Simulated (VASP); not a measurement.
# Lattice of MnSb across functionals and dispersion corrections, part 2 of 3

Aim: relax MnSb at several levels and hold each cell against experiment. LASPH is on for some levels and off for others; the table marks which. The start is a cell from a database of measured crystal structures.

VASP 6.6.1, plane waves and PAW; the level of theory is named at each step.

Still holding for the runs below: The k-mesh is coarse for a metal.

So far. Step 2 (Relaxation with PBE): It ends with forces that vanish by symmetry and a pressure of -0.07 GPa. The volume lies -3.9 % from that of the database's start, which holds the thermal and zero-point expansion of its experiment. The conventional cell has a = 4.099 and c = 5.626 Å. Against its usual tendency, PBE gives a cell smaller than the listed one. The largest moment is 3.28 μB.

**3. Relaxation with LDA**

This step: LDA, spin-polarised from a ferromagnetic start; plane waves and PAW (Mn_pv, Sb) (VASP 6.6.1).

LDA, the lowest rung, knows the local density alone.

INCAR

```
SYSTEM = MnSb
PREC = Accurate
ENCUT = 520
EDIFF = 1E-06
NELM = 100
ISMEAR = -1
SIGMA = 0.05
LREAL = .FALSE.
ALGO = Normal
GGA = CA
NBANDS = 26
ISPIN = 2
MAGMOM = 4 4 0 0
LMAXMIX = 4
LORBIT = 11
LWAVE = .FALSE.
LCHARG = .FALSE.
KPAR = 2
IBRION = 2
NSW = 60
ISIF = 3
EDIFFG = -0.01
```

POSCAR

```
MnSb
1.0
    4.1200000000      0.0000000000      0.0000000000
   -2.0600000000      3.5680246636      0.0000000000
    0.0000000000      0.0000000000      5.7950000000
Mn Sb
2 2
Direct
    0.0000000000      0.0000000000      0.0000000000
    0.0000000000      0.0000000000      0.5000000000
    0.3333333333      0.6666666667      0.2500000000
    0.6666666667      0.3333333333      0.7500000000
```

KPOINTS

```
Automatic mesh
0
Gamma
6 6 4
0 0 0
```

The projector-augmented-wave data sets are Mn_pv and Sb (PBE family, release 64).

Started as:

```console
$ mpirun -np 2 vasp_std
```

What it wrote:

```text
[banner, memory and clock lines left out]
running    2 mpi-ranks, on    1 nodes
 distrk:  each k-point on    1 cores,    2 groups
 distr:  one band on    1 cores,    1 groups

 POSCAR found type information on POSCAR MnSb
 POSCAR found :  2 types and       4 ions
|                                                                             |
|               ----> ADVICE to this user running VASP <----                  |
|                                                                             |
|     You enforced a specific xc type in the INCAR file but a different       |
|     [... a line on the potential file left out ...]
|     I HOPE YOU KNOW WHAT YOU ARE DOING!                                     |
|                                                                             |

 LDA part: xc-table for (Slater(with rela. corr.)+CA(PZ))
 , standard interpolation
 POSCAR, INCAR and KPOINTS ok, starting setup
 FFT: planning ... GRIDC
 FFT: planning ... GRID_SOFT
 FFT: planning ... GRID
 WAVECAR not read
 entering main loop
       N       E                     dE             d eps       ncg     rms          rms(c)
DAV:   1     0.312237251157E+03    0.31224E+03   -0.19205E+04  2472   0.140E+03
DAV:   2    -0.134364848163E+02   -0.32567E+03   -0.31476E+03  2246   0.381E+02
DAV:   3    -0.307398107389E+02   -0.17303E+02   -0.16778E+02  2598   0.954E+01
DAV:   4    -0.311337224939E+02   -0.39391E+00   -0.39238E+00  2424   0.138E+01
DAV:   5    -0.311412500594E+02   -0.75276E-02   -0.75265E-02  2484   0.227E+00    0.164E+01
DAV:   6    -0.328783549649E+02   -0.17371E+01   -0.36246E+01  2304   0.582E+01    0.224E+01
DAV:   7    -0.287978418009E+02    0.40805E+01   -0.16818E+01  2268   0.432E+01    0.610E+00
DAV:   8    -0.288675353328E+02   -0.69694E-01   -0.88643E-01  2266   0.528E+00    0.252E+00
DAV:   9    -0.288489486708E+02    0.18587E-01   -0.12600E-01  2346   0.288E+00    0.120E+00
DAV:  10    -0.288484773792E+02    0.47129E-03   -0.12339E-02  2356   0.678E-01    0.667E-01
DAV:  11    -0.288479665907E+02    0.51079E-03   -0.91330E-04  2378   0.212E-01    0.337E-01
DAV:  12    -0.288481578385E+02   -0.19125E-03   -0.79316E-04  2408   0.261E-01    0.130E-01
DAV:  13    -0.288481594591E+02   -0.16205E-05   -0.25254E-04  2376   0.127E-01    0.505E-02
DAV:  14    -0.288481619120E+02   -0.24530E-05   -0.14011E-05  2322   0.285E-02    0.253E-02
DAV:  15    -0.288481625737E+02   -0.66172E-06   -0.10542E-06  1184   0.106E-02
   1 F= -.28848163E+02 E0= -.28836851E+02  d E =-.288482E+02  mag=     6.3364
 curvature:   0.00 expect dE= 0.000E+00 dE for cont linesearch  0.000E+00
 trial: gam= 0.00000 g(F)=  0.197E-47 g(S)=  0.112E+01 ort = 0.000E+00 (trialstep = 0.100E+01)
 search vector abs. value=  0.112E+01
 bond charge predicted
       N       E                     dE             d eps       ncg     rms          rms(c)
DAV:   1    -0.618468603171E+02   -0.32999E+02   -0.39859E+02  2270   0.213E+02    0.597E+01
DAV:   2    -0.621530585107E+02   -0.30620E+00   -0.34613E+02  2244   0.187E+02    0.591E+01
DAV:   3    -0.324028386799E+02    0.29750E+02   -0.27579E+02  2258   0.136E+02    0.241E+01
DAV:   4    -0.300415825215E+02    0.23613E+01   -0.10494E+01  2266   0.226E+01    0.150E+01
DAV:   5    -0.296323694362E+02    0.40921E+00   -0.38339E-01  2498   0.498E+00    0.120E+01
DAV:   6    -0.292680062607E+02    0.36436E+00   -0.41321E-01  2376   0.577E+00    0.553E+00
DAV:   7    -0.292216690104E+02    0.46337E-01   -0.28892E-01  2404   0.478E+00    0.401E+00
DAV:   8    -0.292048274285E+02    0.16842E-01   -0.10877E-02  2320   0.932E-01    0.393E+00
DAV:   9    -0.291687534148E+02    0.36074E-01   -0.94439E-03  2366   0.859E-01    0.339E+00
DAV:  10    -0.291449781193E+02    0.23775E-01   -0.84550E-03  2378   0.679E-01    0.259E+00
DAV:  11    -0.291205798811E+02    0.24398E-01   -0.33991E-02  2336   0.131E+00    0.424E-01
DAV:  12    -0.291220060787E+02   -0.14262E-02   -0.70916E-03  2468   0.583E-01    0.601E-01
DAV:  13    -0.291232295358E+02   -0.12235E-02   -0.48424E-03  2536   0.361E-01    0.806E-01
DAV:  14    -0.291205989174E+02    0.26306E-02   -0.27184E-02  2504   0.791E-01    0.179E-01
DAV:  15    -0.291205089173E+02    0.90000E-04   -0.87012E-04  2250   0.198E-01    0.657E-02
DAV:  16    -0.291204993224E+02    0.95949E-05   -0.17679E-05  2346   0.256E-02    0.379E-02
DAV:  17    -0.291204982594E+02    0.10630E-05   -0.10762E-05  1974   0.212E-02    0.101E-02
DAV:  18    -0.291204980182E+02    0.24117E-06   -0.67416E-07  1112   0.750E-03
   2 F= -.29120498E+02 E0= -.29088362E+02  d E =-.272335E+00  mag=    -0.0005
[... from here on, the cycles between the ionic steps are left out ...]
   3 F= -.28116682E+02 E0= -.28095246E+02  d E =0.731480E+00  mag=    -0.0000
   4 F= -.29178722E+02 E0= -.29148537E+02  d E =-.330560E+00  mag=    -0.0000
   5 F= -.29182065E+02 E0= -.29152416E+02  d E =-.333902E+00  mag=    -0.0002
   6 F= -.29352373E+02 E0= -.29333260E+02  d E =-.170308E+00  mag=    -0.0001
   7 F= -.29383362E+02 E0= -.29364729E+02  d E =-.201297E+00  mag=    -0.0000
   8 F= -.29467411E+02 E0= -.29446418E+02  d E =-.840487E-01  mag=    -0.0000
   9 F= -.29529816E+02 E0= -.29511472E+02  d E =-.146454E+00  mag=     0.0001
  10 F= -.29532755E+02 E0= -.29513884E+02  d E =-.149394E+00  mag=     0.0000
  11 F= -.29541310E+02 E0= -.29521557E+02  d E =-.855427E-02  mag=     0.0000
  12 F= -.29543369E+02 E0= -.29522804E+02  d E =-.106135E-01  mag=     0.0000
  13 F= -.29543401E+02 E0= -.29522919E+02  d E =-.106456E-01  mag=     0.0001
  14 F= -.29543399E+02 E0= -.29522950E+02  d E =-.106433E-01  mag=     0.0001
  15 F= -.29543534E+02 E0= -.29523154E+02  d E =-.135657E-03  mag=     0.0001
 trial-energy change:   -0.000136  1 .order   -0.000145   -0.000179   -0.000110
 step:   0.7897(harm=  0.7897)  dis= 0.00000  next Energy=   -29.543631 (dE=-0.232E-03)
 bond charge predicted
       N       E                     dE             d eps       ncg     rms          rms(c)
DAV:   1    -0.295458436178E+02   -0.23091E-02   -0.32503E-02  2320   0.173E+00    0.423E-01
DAV:   2    -0.295468659576E+02   -0.10223E-02   -0.25776E-02  2308   0.174E+00    0.491E-01
DAV:   3    -0.295436676510E+02    0.31983E-02   -0.93117E-03  2308   0.108E+00    0.654E-02
DAV:   4    -0.295436115261E+02    0.56125E-04   -0.28642E-04  2204   0.101E-01    0.251E-02
DAV:   5    -0.295436016108E+02    0.99153E-05   -0.20591E-05  2304   0.424E-02    0.908E-03
DAV:   6    -0.295436010565E+02    0.55435E-06   -0.34797E-06  1936   0.178E-02
  16 F= -.29543601E+02 E0= -.29523331E+02  d E =-.202383E-03  mag=     0.0001
 curvature:  -0.60 expect dE=-0.124E-04 dE for cont linesearch -0.474E-08
 trial: gam=-0.08350 g(F)=  0.588E-47 g(S)=  0.205E-04 ort = 0.266E-05 (trialstep = 0.402E+00)
 search vector abs. value=  0.264E-04
 reached required accuracy - stopping structural energy minimisation
```

Run time: 2.8 min. Hardware: 2 MPI ranks of Intel Xeon 6975P-C (Granite Rapids), shared host; peak memory 0.49 GiB.

Parts of OUTCAR (step 3):

```text
 Found     21 irreducible k-points:

   NELECT =      36.0000    total number of electrons

 E-fermi :  10.0773

 spin component 1
 k-point     1 :       0.0000    0.0000    0.0000
  band No.  band energies     occupation
    ...
     12       7.2728      1.00000
     13       8.1193      1.00000
     14       8.1193      1.00000
     15       9.6147      0.99990
     16       9.6147      0.99990
     17      10.8343      0.00000
     18      10.8343      0.00000
     19      10.9257      0.00000
     20      10.9257      0.00000
     21      12.8559      0.00000
    ...

 k-point     2 :       0.1667    0.0000    0.0000
  band No.  band energies     occupation
    ...
     13       7.7295      1.00000
     14       7.8749      1.00000
     15       9.2516      1.00000
     16       9.7045      0.99942
     17       9.7490      0.99859
     18      10.3629      0.00330
     19      10.9100      0.00000
     20      10.9282      0.00000
     21      12.4984      0.00000
     22      12.6880      0.00000
    ...

 k-point     3 :       0.3333    0.0000    0.0000
  band No.  band energies     occupation
    ...
     14       7.8444      1.00000
     15       8.5378      1.00000
     16       8.9793      1.00000
     17       9.5801      0.99995
     18       9.8977      0.97319
     19      10.8814      0.00000
     20      10.9353      0.00000
     21      11.2019      0.00000
     22      11.9986      0.00000
     23      13.7956      0.00000
    ...

 k-point     4 :       0.5000    0.0000    0.0000
  band No.  band energies     occupation
    ...
     14       7.6033      1.00000
     15       8.2850      1.00000
     16       8.7675      1.00000
     17       9.2183      1.00000
     18      10.0022      0.81794
     19      10.2005      0.07843
     20      10.8709      0.00000
     21      10.9405      0.00000
     22      11.4303      0.00000
     23      13.6619      0.00000
    ...

  Total        0.0155328      0.0155328      0.0349390      0.0000000      0.0000000     -0.0000000
  in kB        0.3743288      0.3743288      0.8420066      0.0000000      0.0000000     -0.0000000
  external PRESSURE =       0.5302214 kB  Pullay stress =       0.0000000 kB

  energy-cutoff  :      520.00
  volume of cell :       66.48
      direct lattice vectors                 reciprocal lattice vectors
     4.035717897 -0.000000000  0.000000000     0.247787389  0.143060116  0.000000000
    -2.017858949  3.495034222 -0.000000000     0.000000000  0.286120231  0.000000000
    -0.000000000 -0.000000000  4.713390614     0.000000000  0.000000000  0.212161495

 POSITION                                       TOTAL-FORCE (eV/Angst)
 -----------------------------------------------------------------------------------
      0.00000      0.00000      0.00000         0.000000     -0.000000     -0.000000
     -0.00000     -0.00000      2.35670         0.000000      0.000000     -0.000000
     -0.00000      2.33002      1.17835        -0.000000      0.000000     -0.000000
      2.01786      1.16501      3.53504         0.000000      0.000000      0.000000
 -----------------------------------------------------------------------------------
    total drift:                                0.000000     -0.000000      0.000000

  FREE ENERGIE OF THE ION-ELECTRON SYSTEM (eV)
  ---------------------------------------------------
  free  energy   TOTEN  =       -29.5436010565 eV

  energy  without entropy=      -29.5030599775  energy(sigma->0) =      -29.52333052

 total charge
# of ion       s       p       d       tot
------------------------------------------
    1        0.350   6.339   5.328  12.017
    2        0.350   6.339   5.328  12.017
    3        1.126   1.321   0.089   2.535
    4        1.126   1.321   0.089   2.535
--------------------------------------------------
tot          2.952  15.319  10.833  29.104

 magnetization (x)
# of ion       s       p       d       tot
------------------------------------------
    1        0.000   0.000   0.000   0.000
    2        0.000   0.000   0.000   0.000
    3       -0.000  -0.000   0.000  -0.000
    4       -0.000  -0.000   0.000  -0.000
--------------------------------------------------
tot          0.000  -0.000   0.000   0.000

[... 9 parts as in an earlier step ...]

[... 9 further parts left out ...]
```

CONTCAR:

```
MnSb
   1.00000000000000
     4.0357178973469185   -0.0000000000000000    0.0000000000000000
    -2.0178589486734593    3.4950342216173000   -0.0000000000000000
    -0.0000000000000000   -0.0000000000000000    4.7133906135242816
  Mn              Sb
     2     2
Direct
     0.0000000000000000    0.0000000000000000    0.0000000000000000
     0.0000000000000000    0.0000000000000000    0.5000000000000000
     0.3333333332999970    0.6666666667000030    0.2500000000000000
     0.6666666667000030    0.3333333332999970    0.7500000000000000
```

The moments of the start collapse, so the state is non-magnetic; other starts or orders were not tried. The PAW data sets were made with PBE, though LDA sets exist; this is a small mismatch. After so large a change of volume the plane waves of the start cell no longer fit, so the final stress carries a basis-set error.

Relaxation path:

```csv
step,energy less that of the first step (eV),largest force (eV/Å),pressure (GPa),volume (Å³)
1,0.0000,0.0000,-10.41,85.19
2,-0.2723,0.0000,-5.88,69.24
3,0.7315,0.0000,39.58,56.02
4,-0.3306,0.0000,-1.07,66.91
5,-0.3339,0.0000,0.41,66.26
6,-0.5042,0.0000,5.52,64.21
7,-0.5352,0.0000,8.88,63.09
8,-0.6192,0.0000,6.59,63.95
9,-0.6817,0.0000,2.00,65.77
10,-0.6846,0.0000,2.64,65.49
11,-0.6931,0.0000,1.29,65.98
12,-0.6952,0.0000,0.12,66.43
13,-0.6952,0.0000,0.19,66.38
14,-0.6952,0.0000,0.28,66.36
15,-0.6954,0.0000,0.20,66.41
16,-0.6954,0.0000,0.05,66.48
```

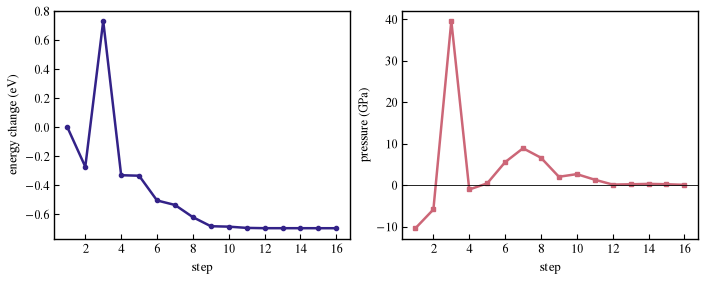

Energy and pressure along the relaxation.

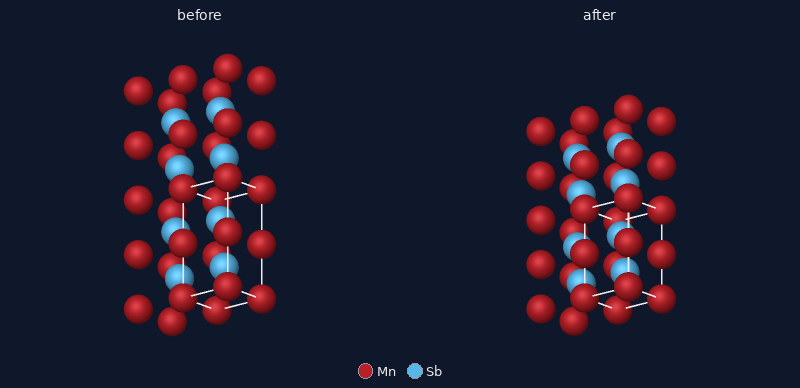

The structure before and after the relaxation, drawn at the same scale.

| cell as run | before | after | change |
| --- | --- | --- | --- |
| a (Å) | 4.120 | 4.036 | -2.0 % |
| b (Å) | 4.120 | 4.036 | -2.0 % |
| c (Å) | 5.795 | 4.713 | -18.7 % |
| volume (Å³/atom) | 21.30 | 16.62 | -22.0 % |

Final coordinates:

```cif
data_structure
_symmetry_space_group_name_H-M 'P 1'
_symmetry_Int_Tables_number 1
_cell_length_a 4.0357
_cell_length_b 4.0357
_cell_length_c 4.7134
_cell_angle_alpha 90.000
_cell_angle_beta 90.000
_cell_angle_gamma 120.000
_cell_volume 66.48
loop_
_atom_site_label
_atom_site_type_symbol
_atom_site_fract_x
_atom_site_fract_y
_atom_site_fract_z
_atom_site_occupancy
Mn1 Mn 0.00000 0.00000 0.00000 1
Mn2 Mn 0.00000 0.00000 0.50000 1
Sb3 Sb 0.33333 0.66667 0.25000 1
Sb4 Sb 0.66667 0.33333 0.75000 1
```

Numbers from this step:

```
free energy (TOTEN)             : -29.54 eV
energy at zero smearing         : -29.52 eV
Fermi energy                    : 10.08 eV
pressure                        : 0.05302 GPa
SCF cycles over all ionic steps : 143
```

The spin moment in the PAW sphere vanishes on all atoms.

It ends at 16.62 Å³/atom, -22.0 % from the start, with 0.05 GPa left. The conventional cell has a = 4.036 and c = 4.713 Å. The moments are lost on the way, which shrinks a magnet's cell; a magnetic solution may have been missed. That is far more than a functional's usual error.

**4. Relaxation with r2SCAN**

This step: r2SCAN, spin-polarised from a ferromagnetic start; plane waves and PAW (Mn_pv, Sb) (VASP 6.6.1).

r2SCAN adds the kinetic-energy density, costs more than a GGA and is run with LASPH.

INCAR: that of step 3 with these lines changed.

```diff
@@ -9,3 +9,4 @@
 ALGO = Normal
-GGA = CA
+METAGGA = R2SCAN
+LASPH = .TRUE.
 NBANDS = 26
```

POSCAR is that of step 3.

KPOINTS is that of step 3.

Started as:

```console
$ mpirun -np 2 vasp_std
```

What it wrote:

```text
[banner, memory and clock lines left out]
running    2 mpi-ranks, on    1 nodes
[...]
[... a notice as in an earlier step ...]

 LDA part: xc-table for (None), standard interpolation
 POSCAR, INCAR and KPOINTS ok, starting setup
[...]
entering main loop
       N       E                     dE             d eps       ncg     rms          rms(c)
DAV:   1     0.268412027766E+03    0.26841E+03   -0.19921E+04  2480   0.145E+03
DAV:   2    -0.705092570571E+02   -0.33892E+03   -0.32793E+03  2244   0.396E+02
DAV:   3    -0.884605967456E+02   -0.17951E+02   -0.17447E+02  2618   0.994E+01
DAV:   4    -0.888627601597E+02   -0.40216E+00   -0.40076E+00  2424   0.143E+01
[...]
DAV:  15    -0.819840788697E+02   -0.14460E-04   -0.42594E-06  2310   0.148E-02    0.860E-03
DAV:  16    -0.819840809439E+02   -0.20742E-05   -0.76170E-07  1222   0.754E-03    0.380E-03
DAV:  17    -0.819840802778E+02    0.66610E-06   -0.27309E-07  1148   0.334E-03
   1 F= -.81984080E+02 E0= -.81977753E+02  d E =-.819841E+02  mag=     7.2977
[... from here on, the cycles between the ionic steps are left out ...]
   2 F= -.81986980E+02 E0= -.81981053E+02  d E =-.289941E-02  mag=     7.3155
   3 F= -.81986971E+02 E0= -.81981078E+02  d E =-.289044E-02  mag=     7.3177
   4 F= -.81988004E+02 E0= -.81982538E+02  d E =-.103308E-02  mag=     7.3064
   5 F= -.81988092E+02 E0= -.81982704E+02  d E =-.112112E-02  mag=     7.3036
[...]
reached required accuracy - stopping structural energy minimisation
```

Elapsed: 4.2 min, on 2 MPI ranks; peak memory 0.61 GiB; 8.3 min of CPU time.

From OUTCAR (step 4):

```text
  Total       -0.0389421     -0.0389421     -0.0392494      0.0000000     -0.0000000      0.0000000
  in kB       -0.7273228     -0.7273228     -0.7330624      0.0000000     -0.0000000      0.0000000
  external PRESSURE =      -0.7292360 kB  Pullay stress =       0.0000000 kB

 POSITION                                       TOTAL-FORCE (eV/Angst)
 -----------------------------------------------------------------------------------
     -0.00000      0.00000      0.00000         0.000000      0.000000     -0.000000
      0.00000      0.00000      2.87375         0.000000      0.000000     -0.000000
     -0.00000      2.39682      1.43687         0.000000      0.000000      0.000000
      2.07571      1.19841      4.31062        -0.000000     -0.000000      0.000000
 -----------------------------------------------------------------------------------
    total drift:                                0.000000     -0.000000      0.000000

  FREE ENERGIE OF THE ION-ELECTRON SYSTEM (eV)
  ---------------------------------------------------
  free  energy   TOTEN  =       -81.9880918450 eV

  energy  without entropy=      -81.9773155132  energy(sigma->0) =      -81.98270368

 magnetization (x)
# of ion       s       p       d       tot
------------------------------------------
    1        0.039   0.033   3.721   3.794
    2        0.039   0.033   3.721   3.794
    3        0.012  -0.203   0.004  -0.186
    4        0.012  -0.203   0.004  -0.186
--------------------------------------------------
tot          0.103  -0.338   7.451   7.215

[... 2 parts as in an earlier step ...]

[... 2 further parts left out ...]
[key lines of the parts left out:]
E-fermi :   7.8821
```

The PAW data sets were made with PBE, which is usual practice but a small mismatch for other functionals.

The steps of the relaxation:

```csv
step,energy less that of the first step (eV),largest force (eV/Å),pressure (GPa),volume (Å³)
1,0.0000,0.0000,0.50,85.19
2,-0.0029,0.0000,-0.20,86.00
3,-0.0029,0.0000,-0.30,86.12
4,-0.0039,0.0000,-0.12,85.85
5,-0.0040,0.0000,-0.07,85.78
```

```
conventional cell, symmetrised  before  after  change
                         a (Å)   4.120  4.151  +0.8 %
                         b (Å)   4.120  4.151  +0.8 %
                         c (Å)   5.795  5.747  -0.8 %
              volume (Å³/atom)   21.30  21.45  +0.7 %
```

The relaxed structure:

```xyz
4
Lattice="4.1514 0.0000 0.0000 -2.0757 3.5952 0.0000 0.0000 0.0000 5.7475" Properties=species:S:1:pos:R:3 pbc="T T T"
Mn    0.0000    0.0000    0.0000
Mn    0.0000    0.0000    2.8737
Sb    0.0000    2.3968    1.4369
Sb    2.0757    1.1984    4.3106
```

Spin moment in the PAW sphere by atom:

```
atom  spin moment in the PAW sphere (μB)
 Mn1                                3.79
 Mn2                                3.79
 Sb3                               -0.19
 Sb4                               -0.19
```

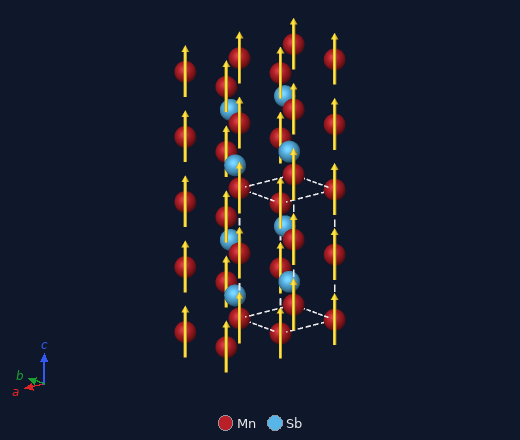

Spin moment in the PAW sphere as arrows, the longest 3.79 μB. Up and down stand for the sign. Arrows give size and sign along the axis of quantisation, drawn up and down the page. 2×1×2 cells are drawn. Some periodic images of atoms are drawn too.

It ends at 21.45 Å³/atom, +0.7 % from the start, with -0.07 GPa left. The conventional cell has a = 4.151 and c = 5.747 Å. The largest moment is 3.79 μB.

(Continued in part 3 of 3.)

[Lines on the potential files, build, host, timing and source positions are cut from VASP's logs without a mark.]

[Logs are printed without paths, hosts, clocks, repeated set-up lines and the standing remarks that a program may print on its own settings, such as how far it seeks lower states.]

[Hosts, paths, dates, database ids (printed as entryN), source tags and the programs' standing remarks are cut or masked in the printed files.]

[A measured line is paired with the nearest computed mode of its activity, which favours agreement.]

[In band tables of VASP the shares of atoms and orbitals are scaled to a sum of 1 inside the atoms' spheres.]
